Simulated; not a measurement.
# ZnSiAs2 (I-42d): lattice thermal conductivity

How well does the lattice of ZnSiAs2 conduct heat? The starting cell is a computed one from a database.

Experimental results on record:
- thermal conductivity 14 W/m/K near room temperature (given in “Combining the AFLOW GIBBS and Elastic Libraries to efficiently and robustly screen thermo-mechanical properties of solids”, 2017, arXiv:1611.05714)

Method: DFT LDA, scalar-relativistic, plane waves, PAW; PAW set soft_1.

**1. The structure**

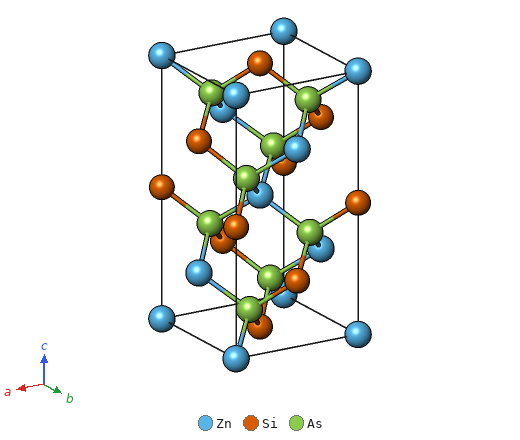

The starting structure, seen from a free direction (zinc blue, silicon orange, arsenic green). This picture shows the conventional cell, with its axes. Bonds to atoms that aren't drawn are left out. Some periodic images of atoms are drawn too.

**2. Probe on a coarse mesh**

Before spending time, one coarse run tells the gap and the pressure of the starting cell.

The input, input.yaml:

```yaml
crystal:
  lattice:
    - [-2.8034814401, 2.8034814401, 5.4693400406]
    - [2.8034814401, -2.8034814401, 5.4693400406]
    - [2.8034814401, 2.8034814401, -5.4693400406]
  atoms:
    - { symbol: Zn, position: [0.0, 0.0, 0.0] }
    - { symbol: Zn, position: [0.75, 0.25, 0.5] }
    - { symbol: Si, position: [0.5, 0.5, 0.0] }
    - { symbol: Si, position: [0.25, 0.75, 0.5] }
    - { symbol: As, position: [0.875, 0.86220828, 0.48720828] }
    - { symbol: As, position: [0.13779172, 0.625, 0.01279172] }
    - { symbol: As, position: [0.61220828, 0.125, 0.98720828] }
    - { symbol: As, position: [0.375, 0.38779172, 0.51279172] }
kpoints:
  mp_grid: { grid: [4, 4, 4] }
hamiltonian:
  xc: lda
  pseudopotentials: { kind: paw, paw: { folder: soft_1 }, xc_functional: pbe }
scf:
  occupations: { method: gaussian, width: 0.1 }
  lower_state_search: "off"
output:
  forces: true
  stress: true
  eigenvalues: true
```

The run is started by

```bash
$ dft run input.yaml --threads 18 --pin off --max-ram 92160MiB --backend cuda --events-out ev --progress --plain --runs-dir out
```

Numbers of over 12 decimals in the logs are rounded to 6 here.

The log of the run:

```text
Engine: dft, aarch64-unknown-linux-gnu
Pseudopotentials: kind: paw
Pseudopotential: Zn, paw, valence charge 12, recommended cutoff 420 eV (normal), soft_1/Zn.paw
Pseudopotential: Si, paw, valence charge 4, recommended cutoff 420 eV (normal), soft_1/Si.paw
Pseudopotential: As, paw, valence charge 15, recommended cutoff 420 eV (normal), soft_1/As.paw
Functional definition: SPW92
  exchange = slater_x
  correlation = pw_c
device memory: the entry about to start is reckoned to put 15.4 GiB on a device that reports 182.5 GiB free
GPU FFT provider: cuFFT
GPU libraries: cuBLAS 13.8.1, cuFFT 12.4.0, cuSOLVER 12.3.2
GPU matrix products: emulated (plane waves: as basis.precision tells), large ones in fixed point in workspaces of 1.00 GiB
Crystal: 8 atoms, lattice volume = 171.945 Å³
Basis set: ecut = 420 eV, 3387 PW (Γ)
Bands: 56, of which v1, the nominal top of the filled ones, is band 46 counted from 1 (45 counted from 0)
Symmetry: 8 space group operations
Space group: I-42d (ITA 122), of the structure as read, at distance tolerance 5.6e-5 Å
k-points: 13 of 64 (time reversal used)
Non-local potential: Zn, projectors of the file, l = 0: 2, l = 1: 2, l = 2: 3, l = 3: 1
Non-local potential: Si, projectors of the file, l = 0: 2, l = 1: 2, l = 2: 1
Non-local potential: As, projectors of the file, l = 0: 2, l = 1: 2, l = 2: 3, l = 3: 1
PAW form: soft (Blöchl's): semilocal exchange-correlation on the pseudo side does not see the compensation charge
PAW frozen core: Zn, regenerated for the run's functional, and the local potential with it (the file was generated under x = pbe(κ = 0.804, μ = 0.219515), c = pbe(β = 0.066725))
PAW frozen core: Si, regenerated for the run's functional, and the local potential with it (the file was generated under x = pbe(κ = 0.804, μ = 0.219515), c = pbe(β = 0.066725))
PAW frozen core: As, regenerated for the run's functional, and the local potential with it (the file was generated under x = pbe(κ = 0.804, μ = 0.219515), c = pbe(β = 0.066725))
PAW one-centre angular grid: Zn, 590 points (default); XC on 64 Gauss nodes
PAW one-centre angular grid: Si, 110 points (default); XC on 64 Gauss nodes
PAW one-centre angular grid: As, 590 points (default); XC on 64 Gauss nodes
Initial density: superposition of atomic densities (chi_scale 0.1, normalization cell, long waves kept (reshape's long-wave potential 0.02 eV rms))
Initial wavefunctions: pseudopotential atomic-orbital guess
GPU buffer pool allocated for 110592 grid points (all kernels)
GPU transforms: local potential and band sums: pruned to the plane-wave sphere, on 45×45×45
Functional: x = slater, c = lda
SCF iter   1: F=—  HF=-26806.510539 eV  |F-HF|=—  |Δ(HF+E_count)|=         —  Δρ=3.88e-2  dr2=2.09e0  ethr=3.10e-3  ⟨swp⟩=7.8  Hψ=3180  notcnv=0
preconditioner: auto → Resta (q_TF=auto, 2.458 Å⁻¹)  ε∞=5.2  [insulator: Δε(μ)=1.034 eV  Ē_g=10.016 eV  σ=0.100 eV  W_gap=1.00  n_scr=36 (ndim 8)  ℏωp=20.4 eV  f_vac=0.000  D(μ)=0.00/eV (n_scr^D=0)  ε∞_Penn≈5.2]
SCF iter   2: F=—  HF=-26806.095269 eV  |F-HF|=—  |Δ(HF+E_count)|=   4.15e-1  Δρ=2.02e-2  dr2=6.16e-1  ethr=2.27e-3  ⟨swp⟩=2.0  Hψ=1135  notcnv=0  defer=45
SCF iter   3: F=—  HF=-26806.011827 eV  |F-HF|=—  |Δ(HF+E_count)|=   8.34e-2  Δρ=1.39e-2  dr2=1.99e-1  ethr=6.70e-4  ⟨swp⟩=2.0  Hψ=1053  notcnv=0  defer=45
SCF iter   4: F=—  HF=-26805.912477 eV  |F-HF|=—  |Δ(HF+E_count)|=   9.94e-2  Δρ=3.15e-3  dr2=1.24e-2  ethr=2.16e-4  ⟨swp⟩=2.0  Hψ=1213  notcnv=0  defer=46
SCF iter   5: F=—  HF=-26805.912033 eV  |F-HF|=—  |Δ(HF+E_count)|=   4.44e-4  Δρ=4.15e-4  dr2=3.97e-4  ethr=1.35e-5  ⟨swp⟩=2.0  Hψ=952  notcnv=0  defer=33
automatic band count: iteration 5 solves 55 bands in place of 56: the levels show a gap, and the empty bands left out lie too high to hold charge; the band table lists the bands solved (type scf.n_extra_bands for more)
SCF iter   6: F=—  HF=-26805.912259 eV  |F-HF|=—  |Δ(HF+E_count)|=   2.26e-4  Δρ=2.34e-4  dr2=8.88e-5  ethr=4.32e-7  ⟨swp⟩=2.0  Hψ=1280  notcnv=0  defer=33
SCF iter   7: F=—  HF=-26805.912185 eV  |F-HF|=—  |Δ(HF+E_count)|=   7.39e-5  Δρ=9.30e-5  dr2=1.42e-5  ethr=9.65e-8  ⟨swp⟩=2.0  Hψ=1280  notcnv=0  defer=33
SCF iter   8: F=—  HF=-26805.912184 eV  |F-HF|=—  |Δ(HF+E_count)|=   8.27e-7  Δρ=2.25e-5  dr2=3.93e-7  ethr=1.54e-8  ⟨swp⟩=2.0  Hψ=1279  notcnv=0  defer=33
SCF iter   9: F=-26805.912185 eV  HF=-26805.912185 eV  |F-HF|=2.84e-8  |Δ(HF+E_count)|=   4.88e-7  Δρ=8.45e-6  dr2=8.09e-8  ethr=1.09e-10  ⟨swp⟩=11.8  Hψ=3523  notcnv=0
SCF 1 converged in 9 iterations: F = -26805.912185 eV  dr2 = 8.09e-8
  greatest PAW one-centre occupation: 0.999 electrons in one spin orbital (limit 2), on the As atom at site 7 (counted from 0), in its partial waves of l = 2
SCF converged after 9 iterations
Free energy (F): -26805.912185 eV
Harris-Foulkes:  -26805.912185 eV  (|F-HF|=2.84e-8)
Internal energy: -26805.912185 eV  (E = F + TS)
E sigma→0 (E₀):  -26805.912185 eV
Fermi energy:    7.842160 eV
--- Per-component energies (eV) ---
  E_band       = -1049.295107
  E_kinetic    = 771.234107
  E_local      = -13281.652008  (includes V_loc(G=0)·N_el)
  E_nonlocal   = 129.391357
  E_hartree    = 6573.994598
  E_xc         = -549.136202
  E_vxc        = -496.369794  (∫ρ·V_xc dr)
  E_paw        = -12347.842540  (= ΣΔE_a)
  E_vpaw       = -1319.905085  (= ΣTr[D̂ρ^β])
  E_aug_tail   = -0.000473  (compensation charges beyond the density's cutoff)
  E_ewald      = -8113.484890
  E_core_change = 11.583865  (= ΣΔE_core)
  E_smearing   = -0.000000  (= −TS)
  E_closure    = -0.000000  (closes the sum)
  Σ components = -26805.912185   (vs F -26805.912185, Δ=0.00e0)
--- Forces (eV/Å), atoms counted from 1 ---
  atom   1  Zn     0.00000000     0.00000000    -0.00000000
  atom   2  Zn     0.00000000    -0.00000000     0.00000000
  atom   3  Si     0.00000000     0.00000000     0.00000000
  atom   4  Si    -0.00000000     0.00000000     0.00000000
  atom   5  As     0.15661788     0.00000000    -0.00000000
  atom   6  As    -0.00000000    -0.15661788    -0.00000000
  atom   7  As    -0.00000000     0.15661788     0.00000000
  atom   8  As    -0.15661788    -0.00000000     0.00000000
  max |Σ_I F_I| component: 2.78e-17 eV/Å
--- Stress (GPa, compression-positive) ---
       -2.735930      -0.000000       0.000000
       -0.000000      -2.735930      -0.000000
        0.000000       0.000000      -2.648193
  P = ⅓ Tr σ = -2.7067 GPa (-27.067 kbar)
--- Band table (eV; the first three rows and the last of 13) ---
  k-point 0: bands = [... 42 lower, 4.9630, 7.2395, 7.2395, 7.3720, 8.3123, 8.4416, 9.0092, 10.3089, ... 5 higher]
  k-point 1: bands = [... 42 lower, 5.3394, 5.7388, 6.1358, 7.0379, 9.0850, 9.5227, 10.0077, 10.7427, ... 5 higher]
  k-point 2: bands = [... 42 lower, 6.2315, 6.2315, 6.7274, 6.7274, 8.4876, 8.4876, 10.0092, 10.0092, ... 5 higher]
  k-point 12: bands = [... 42 lower, 5.4370, 5.4370, 6.1688, 6.1688, 8.6109, 8.6109, 8.7941, 8.7941, ... 5 higher]
```

Run time: 1.6 s. Hardware: 1 × NVIDIA GB200 with 18 threads of Arm Neoverse V2, shared host; peak memory 1.2 GiB.

In the SCF lines HF is the Harris–Foulkes energy and dr2 the Hartree energy of the density residual, in eV; the loop may stop once dr2 is under the threshold and the program's other checks hold. Hψ counts applications of the Hamiltonian.

Numbers from this step:

* pressure: -2.707 GPa
* gap on the k-mesh: 0.9403 eV
* volume per atom: 21.49 Å³/atom

Force by atom:

```
atom  x (eV/Å)  y (eV/Å)  z (eV/Å)   size
 Zn1     0.000     0.000     0.000  0.000
 Zn2     0.000     0.000     0.000  0.000
 Si3     0.000     0.000     0.000  0.000
 Si4     0.000     0.000     0.000  0.000
 As5     0.157     0.000     0.000  0.157
 As6     0.000    -0.157     0.000  0.157
 As7     0.000     0.157     0.000  0.157
 As8    -0.157     0.000     0.000  0.157
```

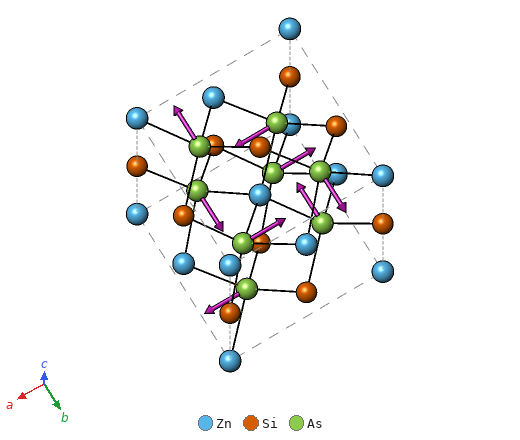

Force as arrows, the longest 0.157 eV/Å. Bonds to atoms that aren't drawn are left out. Some periodic images of atoms are drawn too.

The start is under -2.7 GPa at this level and looks like an insulator or semiconductor on this mesh.

**3. Relaxation**

Phonons are second derivatives about a minimum, so cell and atoms are relaxed first, inside the symmetry of the start.

input.yaml: that of step 2 with these lines changed.

```diff
@@ -15,3 +15,3 @@
 kpoints:
-  mp_grid: { grid: [4, 4, 4] }
+  mp_grid: { grid: [8, 8, 8] }
 hamiltonian:
@@ -20,3 +20,3 @@
 scf:
-  occupations: { method: gaussian, width: 0.1 }
+  occupations: { method: gaussian, width: 0.02 }
   lower_state_search: "off"
@@ -26 +26,6 @@
   eigenvalues: true
+relax:
+  adjacent_minimum: "off"
+  f_tol: 0.005
+  max_steps: 80
+  cell: { stress_tol: 0.05 }
```

The log of the run:

```text
[...]
Crystal: 8 atoms, lattice volume = 171.945 Å³
Basis set: ecut = 420 eV, 3387 PW (Γ)
Bands: 56, of which v1, the nominal top of the filled ones, is band 46 counted from 1 (45 counted from 0)
Symmetry: 8 space group operations
[...]
k-points: 59 of 512 (time reversal used)
[...]
SCF iter   1: F=—  HF=-26806.521412 eV  |F-HF|=—  |Δ(HF+E_count)|=         —  Δρ=3.87e-2  dr2=2.09e0  ethr=3.10e-3  ⟨swp⟩=8.9  Hψ=14845  notcnv=0
[...]
SCF iter   2: F=—  HF=-26806.108306 eV  |F-HF|=—  |Δ(HF+E_count)|=   4.13e-1  Δρ=2.01e-2  dr2=6.12e-1  ethr=2.27e-3  ⟨swp⟩=2.1  Hψ=5123  notcnv=0  defer=178
[...]
SCF iter   9: F=-26805.926076 eV  HF=-26805.926076 eV  |F-HF|=9.76e-9  |Δ(HF+E_count)|=   7.28e-7  Δρ=5.73e-6  dr2=3.42e-8  ethr=1.09e-10  ⟨swp⟩=12.3  Hψ=16781  notcnv=0
SCF 1 converged in 9 iterations: F = -26805.926076 eV  dr2 = 3.42e-8
[...]
relax step   1: F+E_penalty+E_count = -26805.92607562 eV  Δ(F+E_penalty+E_count) = +0.000e0 eV  max|allowed force component| = 1.664e-1 eV/Å  Δτ_max = 0.0000 Å  P = -2.669 GPa  Ω = 171.945 Å³  (9 SCF iters, dr2 threshold 1.00e-7 eV, accepted)
[...]
Crystal: 8 atoms, lattice volume = 166.916 Å³
Basis set: ecut = 420 eV, 3267 PW (Γ)
[...]
iter 1 solved again at ethr=5.74e-6 eV; its pass at ethr=3.10e-3 eV (dr2=5.28e-3 eV) is discarded
[...]
SCF iter   2: F=—  HF=-26805.986198 eV  |F-HF|=—  |Δ(HF+E_count)|=   1.06e-3  Δρ=1.04e-3  dr2=1.96e-3  ethr=5.74e-6  ⟨swp⟩=2.0  Hψ=5116  notcnv=0
[...]
SCF 2 converged in 6 iterations: F = -26805.985675 eV  dr2 = 7.76e-7
[...]
relax step   2: F+E_penalty+E_count = -26805.98567458 eV  Δ(F+E_penalty+E_count) = -5.960e-2 eV  max|allowed force component| = 4.074e-2 eV/Å  Δτ_max = 0.0159 Å  P = -0.582 GPa  Ω = 166.916 Å³  energy of the carried Pulay correction = +9.877e-4 eV  (6 SCF iters, dr2 threshold 8.00e-7 eV, accepted)
[...]
SCF 3 converged in 5 iterations: F = -26805.988966 eV  dr2 = 2.85e-7
[...]
relax step   3: F+E_penalty+E_count = -26805.98896576 eV  Δ(F+E_penalty+E_count) = -3.291e-3 eV  max|allowed force component| = 3.380e-3 eV/Å  Δτ_max = 0.0049 Å  P = +0.062 GPa  Ω = 165.534 Å³  energy of the carried Pulay correction = +1.264e-3 eV  (5 SCF iters, dr2 threshold 8.00e-7 eV, accepted)
[...]
relax step   4: F+E_penalty+E_count = -26805.98897338 eV  Δ(F+E_penalty+E_count) = -7.619e-6 eV  max|allowed force component| = 1.849e-4 eV/Å  Δτ_max = 0.0001 Å  P = +0.002 GPa  Ω = 165.655 Å³  energy of the carried Pulay correction = +1.240e-3 eV  (5 SCF iters, dr2 threshold 1.37e-8 eV, accepted)
[...]
SCF 5 converged in 6 iterations: F = -26805.987797 eV  dr2 = 6.74e-11
[...]
relax step   5: F+E_penalty+E_count = -26805.98779732 eV  Δ(F+E_penalty+E_count) = +1.176e-3 eV  max|allowed force component| = 3.121e-4 eV/Å  Δτ_max = 0.0000 Å  P = -0.001 GPa  Ω = 165.655 Å³  stress off target by 3.49e-3 GPa  SCF on the basis re-selected at this cell (its energy is not comparable with the rows above)  (6 SCF iters)
[...]
SCF converged after 6 iterations
Free energy (F): -26805.987797 eV
[...]
Internal energy: -26805.987797 eV  (E = F + TS)
E sigma→0 (E₀):  -26805.987797 eV
Fermi energy:    8.371848 eV
[...]
--- Forces (eV/Å), atoms counted from 1 ---
  atom   1  Zn     0.00000000     0.00000000     0.00000000
  atom   2  Zn     0.00000000    -0.00000000     0.00000000
  atom   3  Si     0.00000000     0.00000000     0.00000000
  atom   4  Si     0.00000000    -0.00000000     0.00000000
  atom   5  As     0.00031206     0.00000000     0.00000000
  atom   6  As    -0.00000000    -0.00031206     0.00000000
  atom   7  As     0.00000000     0.00031206     0.00000000
  atom   8  As    -0.00031206     0.00000000     0.00000000
  max |Σ_I F_I| component: 2.83e-17 eV/Å
--- Stress (GPa, compression-positive) ---
       -0.002931      -0.000000       0.000000
       -0.000000      -0.002931      -0.000000
        0.000000      -0.000000       0.003493
  P = ⅓ Tr σ = -0.0008 GPa (-0.008 kbar)
--- Band table (eV; the first three rows and the last of 59) ---
  k-point 0: bands = [... 42 lower, 5.3055, 7.7548, 7.7548, 7.8771, 8.8666, 9.0713, 9.4846, 10.8317, ... 6 higher]
  k-point 1: bands = [... 42 lower, 5.5121, 6.5509, 7.4298, 7.7017, 9.1795, 9.8360, 10.2809, 10.8135, ... 6 higher]
  k-point 2: bands = [... 42 lower, 5.7289, 6.1286, 6.5583, 7.5388, 9.5491, 10.1339, 10.5761, 11.3593, ... 6 higher]
  k-point 58: bands = [... 42 lower, 5.8732, 5.8732, 6.5650, 6.5650, 9.0181, 9.0181, 9.2288, 9.2288, ... 6 higher]
--- Relaxed structure (4 steps of the walk, 4 accepted, 1 SCFs on fresh bases) ---
  F+E_penalty+E_count = -26805.98779732 eV   max|allowed force component| = 3.121e-4 eV/Å   (the final SCF, on the basis selected at the relaxed cell)
  cell:  # Å, volume = 165.6546 Å³
    - [-2.765302, 2.765302, 5.415749]
    - [2.765302, -2.765302, 5.415749]
    - [2.765302, 2.765302, -5.415749]
  atoms:
    - { symbol: Zn, position: [0, 0, 1.1602026219729462e-19] }
    - { symbol: Zn, position: [0.75, 0.250000, 0.5] }
    - { symbol: Si, position: [0.5, 0.5, 1.1602026219729392e-19] }
    - { symbol: Si, position: [0.250000, 0.75, 0.5] }
    - { symbol: As, position: [0.875000, 0.865940, 0.490940] }
    - { symbol: As, position: [0.134060, 0.625, 0.0090599] }
    - { symbol: As, position: [0.615940, 0.125000, 0.990940] }
    - { symbol: As, position: [0.375, 0.384060, 0.509060] }
```

Run time: 5.5 s. Hardware: 1 × NVIDIA GB200 with 18 threads; peak memory 1.2 GiB.

The steps of the relaxation:

```
step  energy less that of the first step (eV)  largest force component (eV/Å)  pressure (GPa)  volume (Å³)
   1                                   0.0000                          0.1664           -2.67       171.95
   2                                  -0.0596                          0.0407           -0.58       166.92
   3                                  -0.0629                          0.0034            0.06       165.53
   4                                  -0.0629                          0.0002            0.00       165.65
   5                                  -0.0617                          0.0003            0.00       165.65
```

The log counts 1 steps on a newly chosen plane-wave basis, not all of them marked here; energy and pressure can jump at such steps.

The run keeps the 8 symmetry operations that it works with, so distortions that break them were not tested.

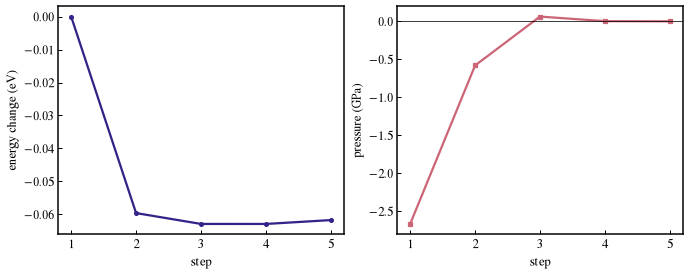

Energy and pressure along the relaxation.

```csv
"conventional cell, symmetrised",before,after,change
a (Å),5.607,5.531,-1.4 %
b (Å),5.607,5.531,-1.4 %
c (Å),10.939,10.831,-1.0 %
volume (Å³/atom),21.49,20.71,-3.7 %
```

The atoms that moved most (Å, as changes of fractional coordinates times the final cell):

| atom | dx | dy | dz | length |
| --- | --- | --- | --- | --- |
| As6 | 0.000 | -0.021 | 0.000 | 0.021 |
| As5 | 0.021 | 0.000 | 0.000 | 0.021 |
| As8 | -0.021 | 0.000 | 0.000 | 0.021 |
| As7 | 0.000 | 0.021 | 0.000 | 0.021 |

This step gave:

| Quantity | Value |
| --- | --- |
| pressure | -7.90e-4 GPa |
| gap on the k-mesh | 0.9895 eV |
| volume per atom | 20.71 Å³/atom |

The relaxation ends with a largest force component of 3.1e-4 eV/Å and a pressure of 0.00 GPa.

**4. Tight relaxation**

The thresholds are tightened for a last relaxation ahead of the phonons, and where mesh or smearing change with them the cell follows.

The input, input.yaml:

```yaml
crystal:
  lattice:
    - [-2.7653018273, 2.7653018273, 5.4157489942]
    - [2.7653018273, -2.7653018273, 5.4157489942]
    - [2.7653018273, 2.7653018273, -5.4157489942]
  atoms:
    - { symbol: Zn, position: [0.0, 0.0, 0.0] }
    - { symbol: Zn, position: [0.75, 0.25, 0.5] }
    - { symbol: Si, position: [0.5, 0.5, 0.0] }
    - { symbol: Si, position: [0.25, 0.75, 0.5] }
    - { symbol: As, position: [0.875, 0.8659400994, 0.4909400994] }
    - { symbol: As, position: [0.1340599006, 0.625, 0.0090599006] }
    - { symbol: As, position: [0.6159400994, 0.125, 0.9909400994] }
    - { symbol: As, position: [0.375, 0.3840599006, 0.5090599006] }
kpoints:
  mp_grid: { grid: [8, 8, 8] }
hamiltonian:
  xc: lda
  pseudopotentials: { kind: paw, paw: { folder: soft_1 }, xc_functional: pbe }
scf:
  occupations: { method: fixed }
  lower_state_search: "off"
output:
  forces: true
  stress: true
  eigenvalues: true
relax:
  adjacent_minimum: "off"
  f_tol: 0.001
  max_steps: 60
  cell: { stress_tol: 0.01 }
```

The log of the run:

```text
[...]
Crystal: 8 atoms, lattice volume = 165.655 Å³
Basis set: ecut = 420 eV, 3251 PW (Γ)
Bands: 56, of which v1, the nominal top of the filled ones, is band 46 counted from 1 (45 counted from 0)
Symmetry: 8 space group operations
[...]
k-points: 59 of 512 (time reversal used)
[...]
- [2.7653018273, 2.7653018273, -5.4157489942]
  atoms:
    - { symbol: Zn, position: [0.0, 0.0, 0.0] }
    - { symbol: Zn, position: [0.75, 0.25, 0.5] }
    - { symbol: Si, position: [0.5, 0.5, 0.0] }
    - { symbol: Si, position: [0.25, 0.75, 0.5] }
    - { symbol: As, position: [0.875, 0.8659400994, 0.490940] }
    - { symbol: As, position: [0.134060, 0.625, 0.0090599] }
    - { symbol: As, position: [0.6159400994, 0.125000, 0.9909400994] }
    - { symbol: As, position: [0.375000, 0.384060, 0.509060] }
[key lines of the parts left out:]
SCF converged after 7 iterations
Free energy (F): -26805.987797 eV
Fermi energy:    7.877072 eV
P = ⅓ Tr σ = -0.0008 GPa (-0.008 kbar)
```

Elapsed: 3.3 s, on 1 × NVIDIA GB200 with 18 threads; peak memory 1.2 GiB; 6.2 s of CPU time.

Little changed from the start: no atom moved by 0.005 Å and no cell edge by 0.1 %.

This step gave:

| Property | Result |
| --- | --- |
| pressure | -7.92e-4 GPa |

The residual pressure is -7.9e-4 GPa, small enough for phonons.

(Continued in part 2 of 2.)

[Logs are printed without paths, hosts, clocks, repeated set-up lines and the standing remarks that a program may print on its own settings, such as how far it seeks lower states.]

[Hosts, paths, dates, database ids (printed as entryN), source tags and the programs' standing remarks are cut or masked in the printed files.]

[A step with changed settings may run another functional than the one named; its input shows which.]
